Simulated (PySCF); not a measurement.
# HC≡CCF(CH3)2 (C₅H₇F): NMR shifts at several levels of theory, part 1 of 2

Aim: compute the NMR shifts of HC≡CCF(CH3)2 (C₅H₇F) (`C#CC(C)(C)F`) at several levels, and see how far they spread and what each costs.

The runs use PySCF 2.14.0, with density-fitted response routines of our own; the level of theory stands in each step. All values are computed, except where a source is named. Atoms count from 0, in the outputs and in this text.

**Measured values to compare with.**

G. Saielli, R. Bini, A. Bagno, Computational 19F NMR. 2. Organic compounds, RSC Adv. 2014, ESI (exp. from Berger-Braun-Kalinowski 1994 and Everett 1995) reports: 19F shift of F5 against CFCl3 (phase not stated) -129.3 ppm.

The runs below are set against these values where they give the same quantity.

## Step 1: The molecule as given

13 atoms, charge 0, multiplicity 1; geometry from: MMFF94s.

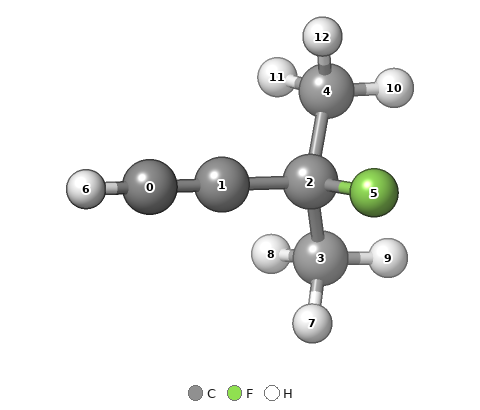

As it starts; carbon grey, fluorine green, hydrogen white, atoms numbered.

## Step 2: Geometry optimisation at PBE0-D3(BJ)/def2-SVP

Job settings and geometry (Å):

```
{"job": {"xc": "PBE0", "basis": "def2-SVP", "d3": "d3bj", "grid": 1, "kind": "geom"}, "charge": 0, "multiplicity": 1}
C      2.414267     0.692232     0.325814
C      1.232309     0.477413     0.303027
C     -0.217031     0.217890     0.279375
C     -0.822288     0.613675    -1.060416
C     -0.518543    -1.235580     0.617813
F     -0.791728     0.996475     1.241321
H      3.461478     0.888295     0.352318
H     -0.644375     1.674852    -1.269416
H     -0.401521     0.029589    -1.886145
H     -1.908359     0.471200    -1.051137
H     -1.599733    -1.407769     0.654060
H     -0.080706    -1.923596    -0.113598
H     -0.123770    -1.494676     1.606982
```

Output:

```text
step   0  E = -293.96930233  max force = 0.016785
step   1  E = -293.97039255  max force = 0.001791
step   2  E = -293.97043524  max force = 0.000589
step   3  E = -293.97043982  max force = 0.000382
step   4  E = -293.97044259  max force = 0.000155
step   5  E = -293.97044266  max force = 0.000143
optimisation converged
```

Wall time 57 s (1 thread, shared host).

The steps of the relaxation:

| step | energy from step 0 (eV) | largest force component (eV/Å) |
| --- | --- | --- |
| 0 | 0.0000 | 0.8631 |
| 1 | -0.0297 | 0.0921 |
| 2 | -0.0308 | 0.0303 |
| 3 | -0.0310 | 0.0196 |
| 4 | -0.0310 | 0.0080 |
| 5 | -0.0310 | 0.0074 |

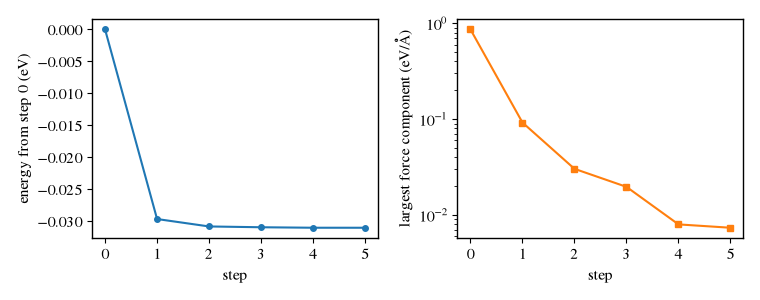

Energy and largest force along the relaxation.

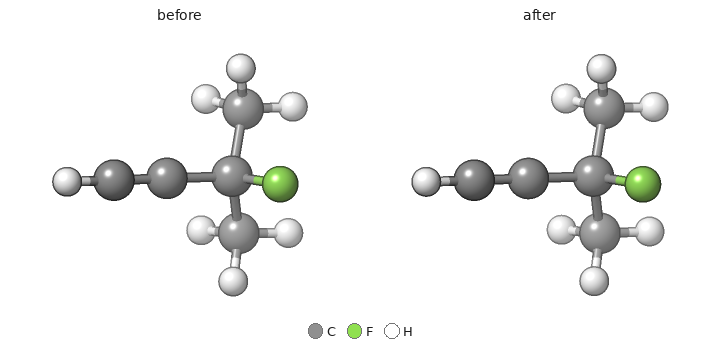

The geometry before (left) and after (right).

Close pairs (by a distance rule), those that changed most:

| bond | before (Å) | after (Å) | change (Å) |
| --- | --- | --- | --- |
| C2–F5 | 1.364 | 1.392 | +0.027 |
| C0–H6 | 1.066 | 1.075 | +0.009 |
| C0–C1 | 1.202 | 1.210 | +0.008 |
| C3–H9 | 1.095 | 1.100 | +0.004 |
| C4–H10 | 1.095 | 1.100 | +0.004 |
| C4–H11 | 1.095 | 1.099 | +0.003 |
| C3–H8 | 1.095 | 1.099 | +0.003 |
| C3–H7 | 1.096 | 1.098 | +0.002 |

The final coordinates are the input of the step that follows.

| at the end point | value |
| --- | --- |
| point group (found at 0.08 Å tolerance) | Cs |
| rotational constants (GHz, main isotopes) | 4.847, 2.764, 2.694 |
| dipole moment (D) | 1.84 |

## Step 3: NMR shieldings: PBE0/cc-pVDZ

Job settings and geometry (Å):

```
{"job": {"kind": "nmr", "xc": "PBE0", "basis": "cc-pVDZ", "pop": true}, "charge": 0, "multiplicity": 1}
C      2.412987     0.675814     0.292295
C      1.219068     0.479757     0.297795
C     -0.228171     0.215791     0.277229
C     -0.828829     0.617535    -1.061378
C     -0.514076    -1.234644     0.635652
F     -0.825821     1.008155     1.252596
H      3.472436     0.855176     0.293085
H     -0.640330     1.682752    -1.252268
H     -0.388201     0.028981    -1.878088
H     -1.914827     0.445856    -1.039423
H     -1.601252    -1.399384     0.649779
H     -0.057046    -1.913806    -0.097464
H     -0.106287    -1.462382     1.629882
```

Method: GIAO PBE0/cc-pVDZ NMR shielding, non-relativistic, gas phase.

Output:

```text
coarse grid: 10856 points
cycle   1  E = -294.1118561046  dE =  6.210e-01  |g| = 5.916e-01  |ddm| = 6.609e+00
cycle   2  E = -294.0816526756  dE =  3.020e-02  |g| = 7.579e-01  |ddm| = 1.964e+00
cycle   3  E = -294.1816929726  dE = -1.000e-01  |g| = 1.038e-01  |ddm| = 1.046e+00
cycle   4  E = -294.1836679833  dE = -1.975e-03  |g| = 4.597e-02  |ddm| = 1.905e-01
cycle   5  E = -294.1840691623  dE = -4.012e-04  |g| = 2.303e-02  |ddm| = 7.629e-02
cycle   6  E = -294.1841976416  dE = -1.285e-04  |g| = 2.981e-03  |ddm| = 3.277e-02
cycle   7  E = -294.1841996727  dE = -2.031e-06  |g| = 7.143e-04  |ddm| = 5.611e-03
final grid: 105248 points
cycle   8  E = -294.1939943668  dE = -2.475e-05  |g| = 8.220e-03  |ddm| = 6.438e-02
cycle   9  E = -294.1939838926  dE =  1.047e-05  |g| = 1.115e-02  |ddm| = 2.929e-02
cycle  10  E = -294.1940097180  dE = -2.583e-05  |g| = 1.862e-03  |ddm| = 1.621e-02
cycle  11  E = -294.1940104361  dE = -7.181e-07  |g| = 5.725e-04  |ddm| = 2.842e-03
cycle  12  E = -294.1940105145  dE = -7.838e-08  |g| = 1.484e-04  |ddm| = 8.861e-04
cycle  13  E = -294.1940105190  dE = -4.549e-09  |g| = 2.478e-05  |ddm| = 2.140e-04
cycle  14  E = -294.1940105192  dE = -1.462e-10  |g| = 7.017e-06  |ddm| = 6.141e-05
converged SCF energy = -294.1940105192

GIAO shielding tensors (ppm)
atom      isotropic    diamagn.    paramagn.     s11        s22        s33       span
  0 C      122.535     267.577    -145.042     64.220     69.434    233.951    169.732
  1 C      114.344     252.776    -138.431     15.942     26.104    300.987    285.045
  2 C      111.608     241.461    -129.853     81.041     95.901    157.882     76.841
  3 C      166.315     247.144     -80.829    149.124    155.819    194.002     44.878
  4 C      166.300     247.146     -80.847    149.108    155.792    193.998     44.890
  5 F      355.993     470.215    -114.222    327.654    359.410    380.915     53.260
  6 H       29.069      33.968      -4.899     24.625     24.793     37.790     13.165
  7 H       29.536      28.870       0.666     26.167     27.934     34.507      8.340
  8 H       30.005      29.890       0.115     27.059     27.958     34.998      7.939
  9 H       29.932      29.516       0.416     26.538     28.189     35.067      8.529
 10 H       29.932      29.518       0.414     26.537     28.189     35.070      8.533
 11 H       30.004      29.892       0.113     27.061     27.958     34.994      7.934
 12 H       29.535      28.873       0.662     26.167     27.936     34.503      8.336
```

Run time: 20 s. Hardware: 1 thread, shared host.

The references, computed at this level on geometries of the same kind, shield at (ppm): 1H TMS 31.29, 13C TMS 196.8, 19F CFCl3 200.9. Their shielding less the atom's gives the shift. The references are single molecules in the gas phase, so shifts against H2O, NH3, PH3, H3PO4 or CFCl3 are not on the usual liquid scales and can be off by tens of ppm. Atoms listed in one row are averaged.

| atoms | environment | σ (ppm) | δ (ppm) | measured |
| --- | --- | --- | --- | --- |
| C2 | propargylic fully substituted sp3 carbon bonded to F | 111.6 | 85.1 | – |
| C1 | alkyne carbon | 114.3 | 82.4 | – |
| C0 | terminal alkyne carbon | 122.5 | 74.2 | – |
| C3, C4 | methyl carbon | 166.3 | 30.4 | – |
| H6 | hydrogen on a terminal alkyne carbon | 29.07 | 2.22 | – |
| H7, H8, H9, H10, H11, H12 | hydrogen on a methyl carbon | 29.82 | 1.47 | – |
| F5 | fluorine on an sp3 carbon | 356.0 | -155.1 | -129.3 |

Measured values: G. Saielli, R. Bini, A. Bagno, Computational 19F NMR. 2. Organic compounds, RSC Adv. 2014, ESI (exp. from Berger-Braun-Kalinowski 1994 and Everett 1995), against CFCl3.

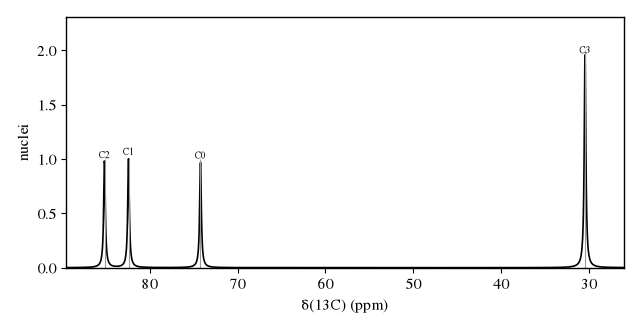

13C lines at the computed shifts, without couplings. Lines are broadened to a width of 0.22 ppm (Lorentzian).

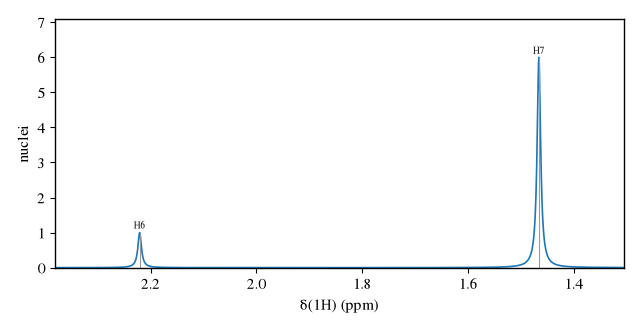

1H lines at the computed shifts, without couplings. Lines are broadened to a width of 0.01 ppm (Lorentzian).

The run also stored atomic charges by several schemes (e):

| atoms | Mulliken | IAO | Hirshfeld | ESP fit |
| --- | --- | --- | --- | --- |
| C0 | -0.42 | -0.22 | -0.11 | -0.34 |
| C1 | 0.48 | -0.05 | -0.05 | -0.17 |
| C2 | -0.13 | 0.32 | 0.12 | 0.73 |
| C3, C4 | -0.02 | -0.42 | -0.12 | -0.60 |
| F5 | -0.23 | -0.32 | -0.10 | -0.27 |

Hirshfeld charges:

C0 -0.11; C1 -0.05; C2 0.12; C3 -0.12; C4 -0.12; F5 -0.10; H6 0.10; H7 0.05; H8 0.05; H9 0.04; H10 0.04; H11 0.05; H12 0.05

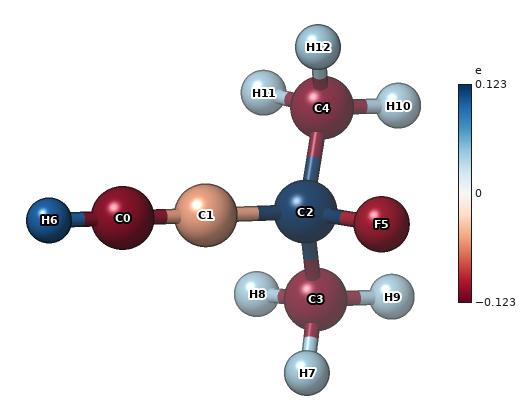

Hirshfeld charges, as colours on the atoms.

Mayer bond orders: C0–C1 2.47, C1–C2 0.90, C2–C3 1.06, C2–C4 1.06, C2–F5 1.02.

## Step 4: Shielding tensors: PBE0/cc-pVTZ

The job, as its differences from that of step 3:

```diff
@@ -1,2 +1,2 @@
-{"job": {"kind": "nmr", "xc": "PBE0", "basis": "cc-pVDZ", "pop": true}, "charge": 0, "multiplicity": 1}
+{"job": {"kind": "nmr", "xc": "PBE0", "basis": "cc-pVTZ", "pop": true}, "charge": 0, "multiplicity": 1}
 C      2.412987     0.675814     0.292295
```

Method: GIAO PBE0/cc-pVTZ NMR shielding, non-relativistic, gas phase.

Output:

```text
coarse grid: 10856 points
cycle   1  E = -294.2153783753  dE =  5.743e-01  |g| = 6.198e-01  |ddm| = 7.268e+00
cycle   2  E = -294.1836342509  dE =  3.174e-02  |g| = 8.044e-01  |ddm| = 2.062e+00
cycle   3  E = -294.2879435424  dE = -1.043e-01  |g| = 1.116e-01  |ddm| = 1.142e+00
cycle   4  E = -294.2899174961  dE = -1.974e-03  |g| = 4.892e-02  |ddm| = 2.001e-01
cycle   5  E = -294.2903074506  dE = -3.900e-04  |g| = 2.692e-02  |ddm| = 8.166e-02
cycle   6  E = -294.2904748739  dE = -1.674e-04  |g| = 3.498e-03  |ddm| = 3.589e-02
cycle   7  E = -294.2904774843  dE = -2.610e-06  |g| = 8.773e-04  |ddm| = 6.274e-03
final grid: 105248 points
cycle   8  E = -294.2848538426  dE = -7.723e-05  |g| = 8.131e-03  |ddm| = 1.415e-01
cycle   9  E = -294.2848451170  dE =  8.726e-06  |g| = 1.081e-02  |ddm| = 2.828e-02
cycle  10  E = -294.2848673697  dE = -2.225e-05  |g| = 1.701e-03  |ddm| = 1.494e-02
cycle  11  E = -294.2848678236  dE = -4.539e-07  |g| = 6.600e-04  |ddm| = 2.702e-03
cycle  12  E = -294.2848679118  dE = -8.819e-08  |g| = 2.753e-04  |ddm| = 1.075e-03
cycle  13  E = -294.2848679286  dE = -1.684e-08  |g| = 3.361e-05  |ddm| = 4.178e-04
cycle  14  E = -294.2848679289  dE = -2.231e-10  |g| = 9.951e-06  |ddm| = 7.144e-05
converged SCF energy = -294.2848679289

GIAO shielding tensors (ppm)
atom      isotropic    diamagn.    paramagn.     s11        s22        s33       span
  0 C      109.763     260.880    -151.117     46.645     52.463    230.183    183.538
  1 C      100.268     266.253    -165.985     -5.709      4.513    302.000    307.709
  2 C      100.934     231.838    -130.904     68.521     84.499    149.782     81.261
  3 C      157.007     246.057     -89.050    139.062    146.152    185.807     46.745
  4 C      156.990     246.066     -89.077    139.045    146.121    185.803     46.758
  5 F      337.198     470.826    -133.628    302.562    337.217    371.816     69.254
  6 H       29.025      30.673      -1.648     24.507     24.735     37.833     13.326
  7 H       29.495      29.505      -0.010     26.108     27.954     34.424      8.316
  8 H       29.929      29.933      -0.004     26.970     27.819     34.998      8.027
  9 H       29.894      30.267      -0.374     26.446     28.191     35.045      8.599
 10 H       29.894      30.269      -0.375     26.445     28.190     35.048      8.603
 11 H       29.928      29.937      -0.008     26.972     27.819     34.994      8.022
 12 H       29.494      29.510      -0.015     26.108     27.956     34.420      8.312
```

Wall time 69 s (1 thread, shared host).

Key values: δ C1 87.0, C2 86.4, C0 77.5, C3 30.3, H6 2.27, H7 1.52 ppm (means over like atoms).

(Continued in part 2 of 2.)
